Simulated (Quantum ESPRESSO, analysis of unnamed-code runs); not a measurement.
# LiBr (Fm-3m):V_Br, the line between charges +1/0 (Quantum ESPRESSO), part 2 of 2

How strongly does a change of charge (+1/0) at V_Br couple to the lattice of LiBr (Fm-3m)? Model: a cell of 32 host atoms with 1 Br taken out.

Quantum ESPRESSO 7.5; Quantum ESPRESSO plane-wave DFT, PBE, GBRV 1.5 PBE potentials; two charge states of a defect supercell and the line between their minima.

So far: The structure; Relaxation at charge +1.

## (3) Relaxation at charge 0

Level of this step: Quantum ESPRESSO plane-wave DFT, PBE, GBRV 1.5 PBE potentials; relaxation of all atoms of a defect supercell at fixed charge in a uniform background (Quantum ESPRESSO).

The state with one electron more starts from the ideal cell with other random displacements.

pw.in

```
&CONTROL
  calculation = 'relax'
  prefix = 'pwscf'
  outdir = './tmp'
  pseudo_dir = './pseudo'
  tprnfor = .true.
  disk_io = 'low'
  nstep = 90
  forc_conv_thr = 0.00047
  etot_conv_thr = 0.0001
/
&SYSTEM
  ibrav = 0
  nat = 31
  ntyp = 2
  ecutwfc = 45
  ecutrho = 360
  nbnd = 85
  occupations = 'smearing'
  smearing = 'fd'
  degauss = 0.00073499
  nspin = 2
  starting_magnetization(1) = 0.1667
  starting_magnetization(2) = 0.0714
  tot_magnetization = 1
  nosym = .true.
/
&ELECTRONS
  conv_thr = 3d-08
  electron_maxstep = 100
  mixing_beta = 0.3
/
&IONS
  ion_dynamics = 'bfgs'
/
ATOMIC_SPECIES
Li     6.9400 li_pbe_v1.4.uspp.F.UPF
Br    79.9040 br_pbe_v1.4.uspp.F.UPF
CELL_PARAMETERS angstrom
  -5.5094140363    5.5094140363    5.5094140363
   5.5094140363   -5.5094140363    5.5094140363
   5.5094140363    5.5094140363   -5.5094140363
ATOMIC_POSITIONS crystal
Li     0.0007868116    0.0022264283    0.0014249158
Li    -0.0018262252    0.2459445360    0.7487146366
[... 3 atom lines left out ...]
Li     0.2506759330    0.2507161246    0.4994795231
Li     0.2484850606    0.5005999635    0.2493006041
[... 2 atom lines left out ...]
Li     0.4990339651    0.2499601092    0.2493170029
[... 1 atom line left out ...]
Li     0.4987755214    0.7447253962    0.7482548618
[... 2 atom lines left out ...]
Li     0.7495375354    0.5015897211    0.7518730244
Li     0.7501680321    0.7512778852    0.4984548911
[... 14 atom lines left out ...]
Br     0.7498240892    0.7496193161   -0.0006170955
K_POINTS gamma
```

On the command line:

```console
OMP_NUM_THREADS=1 mpirun -n 4 pw.x -in pw.in > pw.out
```

The log of the run:

```text
[shortened: banners, details of potentials and solvers, and blank lines are left out]
[banner, memory and clock lines left out]
     gamma-point specific algorithms are used
     bravais-lattice index     =            0
     lattice parameter (alat)  =      18.0329  a.u.
     unit-cell volume          =    4514.1172 (a.u.)^3
     number of atoms/cell      =           31
     number of atomic types    =            2
     number of electrons       =       153.00 (up:  77.00, down:  76.00)
     number of Kohn-Sham states=           85
     kinetic-energy cutoff     =      45.0000  Ry
     charge density cutoff     =     360.0000  Ry
     scf convergence threshold =      3.0E-08
     mixing beta               =       0.3000
     number of iterations used =            8  plain     mixing
     energy convergence thresh.=      1.0E-04
     force convergence thresh. =      4.7E-04
     Exchange-correlation=  SLA  PW   PBX  PBC
                           (   1   4   3   4   0   0   0)
     nstep                     =           90
     crystal axes: (cart. coord. in units of alat)
               a(1) = (  -0.577350   0.577350   0.577350 )
               a(2) = (   0.577350  -0.577350   0.577350 )
               a(3) = (   0.577350   0.577350  -0.577350 )
     PseudoPot. # 1 for Li read from file:
     li_pbe_v1.4.uspp.F.UPF
     Pseudo is Ultrasoft, Zval =  3.0
     PseudoPot. # 2 for Br read from file:
     br_pbe_v1.4.uspp.F.UPF
     Pseudo is Ultrasoft + core correction, Zval =  7.0
[...]
atomic species   valence    mass     pseudopotential
     Li                3.00     6.94000     Li( 1.00)
[...]
number of bfgs steps    =  11
     energy             old  =    -937.5883987167 Ry
     energy             new  =    -937.5884273561 Ry
     CASE: energy            _new < energy            _old
     new trust radius        =       0.0091826836 bohr
[...]
ATOMIC_POSITIONS (crystal)
Li               0.0003830278        0.0004271123       -0.0000971014
[...]
Self-consistent Calculation
     iteration #  1     ecut=    45.00 Ry     beta= 0.30
     total energy              =    -937.58845972 Ry
     estimated scf accuracy    <       0.00001118 Ry
     total magnetization       =     1.00 Bohr mag/cell
[...]
iteration #  7     ecut=    45.00 Ry     beta= 0.30
[...]
k = 0.0000 0.0000 0.0000 ( 11608 PWs)   bands (ev):
   -42.8456 -42.8454 -42.8453 -42.8448 -42.8445 -42.8438 -42.8221 -42.8215
[...]
k = 0.0000 0.0000 0.0000 ( 11608 PWs)   bands (ev):
   -42.8388 -42.8387 -42.8385 -42.8381 -42.8377 -42.8371 -42.8217 -42.8211
[...]
the spin up/dw Fermi energies are     5.4088    2.1852 ev
!    total energy              =    -937.58846080 Ry
     estimated scf accuracy    <          2.0E-10 Ry
[...]
total magnetization       =     1.00 Bohr mag/cell
     absolute magnetization    =     1.04 Bohr mag/cell
     convergence has been achieved in   7 iterations
     Forces acting on atoms (cartesian axes, Ry/au):
     atom    1 type  1   force =    -0.00013076   -0.00006335   -0.00012201
[...]
Total force =     0.001504     Total SCF correction =     0.000029
[...]
bfgs converged in  13 scf cycles and  12 bfgs steps
[...]
End of BFGS Geometry Optimization
     Final energy             =    -937.5884608002 Ry
[...]
ATOMIC_POSITIONS (crystal)
Li               0.0003830278        0.0004271123       -0.0000971014
```

The steps of the relaxation:

```csv
step,energy less that of the first step (eV)
0,0.0000
1,-0.0048
2,-0.0098
3,-0.0164
4,-0.0246
5,-0.0330
6,-0.0375
7,-0.0376
8,-0.0377
9,-0.0379
10,-0.0382
11,-0.0386
12,-0.0390
```

The atoms that moved most (Å):

```csv
atom,dx,dy,dz,length
Br24,-0.043,0.039,0.004,0.058
Br26,-0.007,-0.028,0.040,0.049
Br22,0.034,0.027,-0.021,0.048
Br28,-0.012,0.012,-0.041,0.045
Br30,0.025,0.001,-0.031,0.040
Li12,0.036,-0.007,0.015,0.040
Br29,0.024,-0.031,0.002,0.040
Br21,0.021,0.000,0.030,0.037
```

Final coordinates:

```xyz
31
Lattice="-5.5094 5.5094 5.5094 5.5094 -5.5094 5.5094 5.5094 5.5094 -5.5094" Properties=species:S:1:pos:R:3 pbc="T T T"
Li   -0.0003   -0.0008    0.0050
Li    5.4962    2.7554   -2.7677
Li    5.4972   -0.0065   -0.0090
Li    5.5096   -2.7398    2.7491
Li    2.7493    5.5107   -2.7560
Li    2.7484    2.7477   -0.0158
Li    2.7556   -0.0357    2.7607
Li    2.7544   -2.7686    5.5149
Li   -0.0130    5.5127    0.0028
Li   -0.0290    2.7485    2.7535
Li   -0.0140   -0.0119    5.5146
Li    5.5138    2.7603    2.7431
Li   -2.7506    5.4965    2.7587
Li   -2.7570    2.7393    5.5184
Li    2.7637    5.5331    2.7589
Li    2.7498    2.7444    5.5441
Br    2.7486    2.7484   -2.7519
Br    2.7485    0.0120    0.0273
Br    2.7516   -2.7597    2.7577
Br    8.2609   -0.0282   -0.0233
Br    0.0207    2.7487    0.0258
Br    0.0135    0.0146    2.7590
Br    5.4779    2.7464    0.0216
Br    5.4876    0.0168    2.7553
Br   -2.7609    2.7477    2.7567
Br    2.7477    5.4823    0.0284
Br    2.7500    0.0111    5.4886
Br   -0.0288    8.2582   -0.0212
Br    0.0166    5.4824    2.7565
Br    0.0188    2.7485    5.4879
Br   -0.0230   -0.0262    8.2639
```

Levels next to the filling edge at the end (bands from 1, the run's own zero):

```csv
spin,band,energy (eV),filled by count
up,73,1.302,yes
up,74,1.513,yes
up,75,1.514,yes
up,76,1.516,yes
up,77,5.083,yes
up,78,6.969,no
up,79,7.884,no
up,80,7.893,no
up,81,7.899,no
up,82,7.902,no
down,72,1.312,yes
down,73,1.312,yes
down,74,1.518,yes
down,75,1.519,yes
down,76,1.521,yes
down,77,5.822,no
down,78,7.190,no
down,79,7.907,no
down,80,7.943,no
down,81,7.946,no
```

First to last step the energy falls by 0.039 eV; the largest move, 0.06 Å, is that of Br24.

## (4) Single points along the line

The straight line between the two minima reduces the change of structure to one coordinate; points past both ends test how harmonic the wells are.

R(λ) = R₀ + λ (R₁ − R₀), centre of mass held: λ = 0 is the minimum of charge 0, λ = 1 that of charge +1. One of the runs, charge +1 at λ = 0:

pw.in

```
&CONTROL
  calculation = 'scf'
  prefix = 'pwscf'
  outdir = './tmp'
  pseudo_dir = './pseudo'
  tprnfor = .true.
  disk_io = 'low'
/
&SYSTEM
  ibrav = 0
  nat = 31
  ntyp = 2
  ecutwfc = 45
  ecutrho = 360
  nbnd = 84
  occupations = 'smearing'
  smearing = 'fd'
  degauss = 0.00073499
  tot_charge = 1
  nosym = .true.
/
&ELECTRONS
  conv_thr = 3d-08
  electron_maxstep = 100
  mixing_beta = 0.5
  startingpot = 'file'
  startingwfc = 'file'
/
ATOMIC_SPECIES
Li     6.9400 li_pbe_v1.4.uspp.F.UPF
Br    79.9040 br_pbe_v1.4.uspp.F.UPF
CELL_PARAMETERS angstrom
  -5.5094140363    5.5094140363    5.5094140363
   5.5094140363   -5.5094140363    5.5094140363
   5.5094140363    5.5094140363   -5.5094140363
ATOMIC_POSITIONS crystal
Li     0.0003830278    0.0004271123   -0.0000971014
Li    -0.0011168899    0.2476213981    0.7488649698
[... 3 atom lines left out ...]
Li     0.2479290112    0.2479934037    0.4987936256
Li     0.2472976627    0.5006178092    0.2468346699
[... 2 atom lines left out ...]
Li     0.4993253056    0.2472564591    0.2467975572
[... 1 atom line left out ...]
Li     0.4994518810    0.7493408200    0.7509029045
[... 2 atom lines left out ...]
Li     0.7525268653    0.5011959908    0.7529633105
Li     0.7522067303    0.7527050733    0.4986187840
[... 14 atom lines left out ...]
Br     0.7476014483    0.7478926362   -0.0044586745
K_POINTS gamma
```

The log of the run:

```text
[shortened: banners, details of potentials and solvers, and blank lines are left out]
[banner, memory and clock lines left out]
     gamma-point specific algorithms are used
     bravais-lattice index     =            0
     lattice parameter (alat)  =      18.0329  a.u.
     unit-cell volume          =    4514.1172 (a.u.)^3
     number of atoms/cell      =           31
     number of atomic types    =            2
     number of electrons       =       152.00
     number of Kohn-Sham states=           84
     kinetic-energy cutoff     =      45.0000  Ry
     charge density cutoff     =     360.0000  Ry
     scf convergence threshold =      3.0E-08
     mixing beta               =       0.5000
     number of iterations used =            8  plain     mixing
     Exchange-correlation=  SLA  PW   PBX  PBC
                           (   1   4   3   4   0   0   0)
     crystal axes: (cart. coord. in units of alat)
               a(1) = (  -0.577350   0.577350   0.577350 )
[...]
The initial density is read from file :
     ./tmp/pwscf.save/charge-density
     Self-consistent Calculation
     iteration #  1     ecut=    45.00 Ry     beta= 0.50
[...]
total energy              =    -938.66190201 Ry
     estimated scf accuracy    <       9.27724396 Ry
     iteration #  2     ecut=    45.00 Ry     beta= 0.50
[...]
total energy              =    -937.96013168 Ry
     estimated scf accuracy    <       0.00000004 Ry
     iteration # 11     ecut=    45.00 Ry     beta= 0.50
[...]
k = 0.0000 0.0000 0.0000 ( 11608 PWs)   bands (ev):
   -42.9910 -42.9786 -42.9734 -42.9714 -42.9665 -42.9660 -42.6679 -42.6677
[...]
the Fermi energy is     4.9718 ev
!    total energy              =    -937.96013169 Ry
     estimated scf accuracy    <          4.6E-09 Ry
[...]
convergence has been achieved in  11 iterations
     Forces acting on atoms (cartesian axes, Ry/au):
     atom    1 type  1   force =    -0.00016011   -0.00007648   -0.00011629
[...]
Total force =     0.061551     Total SCF correction =     0.000170
```

Energies over each state's relaxed minimum (eV):

```csv
λ,Q (amu½ Å),charge +1,charge 0
-0.4,-0.723,0.8361,0.0386
0,0.000,0.4376,0.0000
0.5,0.903,0.1132,0.0534
1,1.807,0.0000,0.2305
1.4,2.530,0.0879,0.4865
```

## (5) Configuration-coordinate diagram

Each curve is fitted by a parabola E = ½ Ω² Q² through its minimum; S = relaxation energy / ħΩ.

ΔQ = 1.807 amu½ Å, ΔR = 0.566 Å, modal mass 10.2 amu.

```csv
state,ħΩ (meV),relaxation energy (eV),S,largest miss (meV)
charge +1,33.2,0.438,13.19,19.1
charge 0,25.0,0.231,9.22,13.6
```

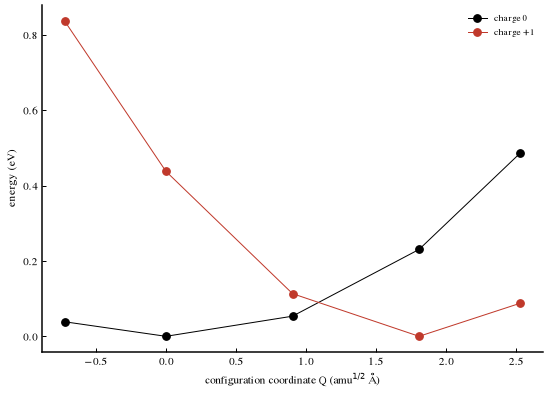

The computed points of both states, each from its own minimum.

## (6) Results

```json
{
 "ΔQ": "1.81 amu½ Å",
 "relaxation energy of charge plus 1": "0.44 eV",
 "relaxation energy of charge 0": "0.23 eV",
 "Huang–Rhys factor of charge 0": "9.2"
}
```

In words: The change of charge moves the atoms by ΔQ = 1.81 amu½ Å, and the cell's lattice takes up 0.44 eV (charge +1) and 0.23 eV (charge 0). From the minimum of charge 0 to that of charge +1 the largest moves are 0.22 to 0.24 Å, by 6 Li atoms, 2.8 Å from the defect's centre. These are differences at fixed charge from uncorrected cell energies; ions beyond the cell can't answer, so in an ionic host they are too small. No level is placed here, since that needs the host's edges and a correction. Limits: one start from small random displacements, which can miss a deeper distorted minimum; one cell of 31 atoms at the zone centre, images 9.5 Å apart; that one point can miss the host's band edges, so a level near an edge may be bound by the sampling alone; PBE makes the gap too small and tends to spread out bound carriers.

[Logs are printed without paths, hosts, clocks, repeated set-up lines and the standing remarks that a program may print on its own settings, such as how far it seeks lower states.]

[Hosts, paths, dates, database ids (printed as entryN), source tags and the programs' standing remarks are cut or masked in the printed files.]
